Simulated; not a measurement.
# Lattice vibrations of Sn along high-symmetry lines

Sn in the cubic space group Fd3̄m; a = 6.472 Å. Frequencies computed with LDA from force constants that density-functional perturbation theory gave on 4 × 4 × 4 wavevectors (a plane-wave cutoff of 420 eV and 16 × 16 × 16 k-points), at the computed lattice constants. The density of states is smoothed a little.

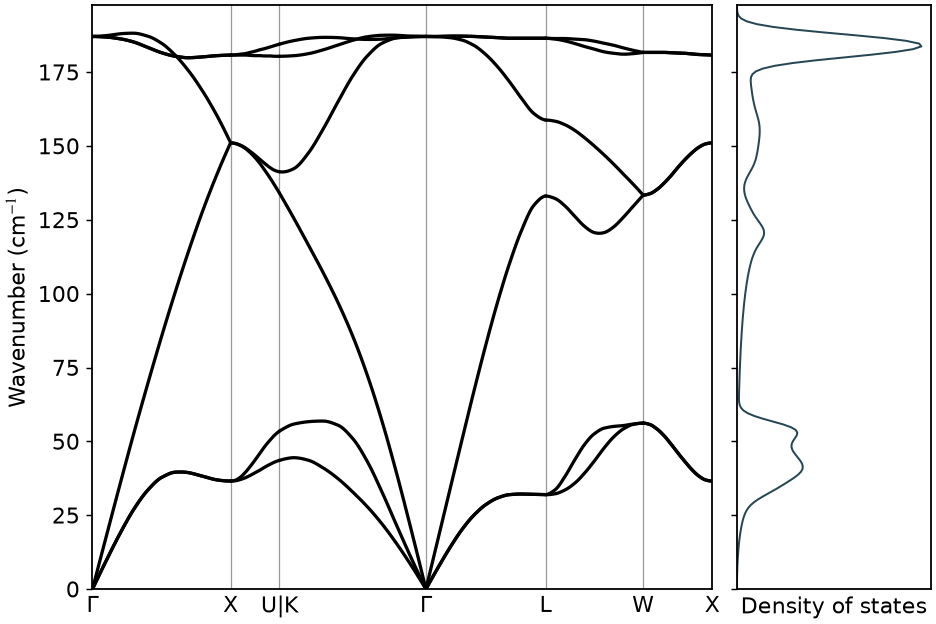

The density of states peaks near 184 cm⁻¹; half of all modes lie below 139 cm⁻¹. The slopes of the acoustic branches next to Γ give speeds of sound towards X of 1.9 km/s for the two transverse waves and 3.5 km/s for the longitudinal one. Along Γ–X, for example, the two lowest branches coincide: they are the transverse acoustic pair, which reaches 36.6 cm⁻¹ at X. The zero-point energy comes to 22.5 meV per atom.

Cost of the run (DFPT phonons, LDA, Sn, 2 atoms, k-mesh 16×16×16, cutoff 420 eV, q-mesh 4×4×4): 8.6 min of wall time on 4 threads of Arm Neoverse V2, shared host.
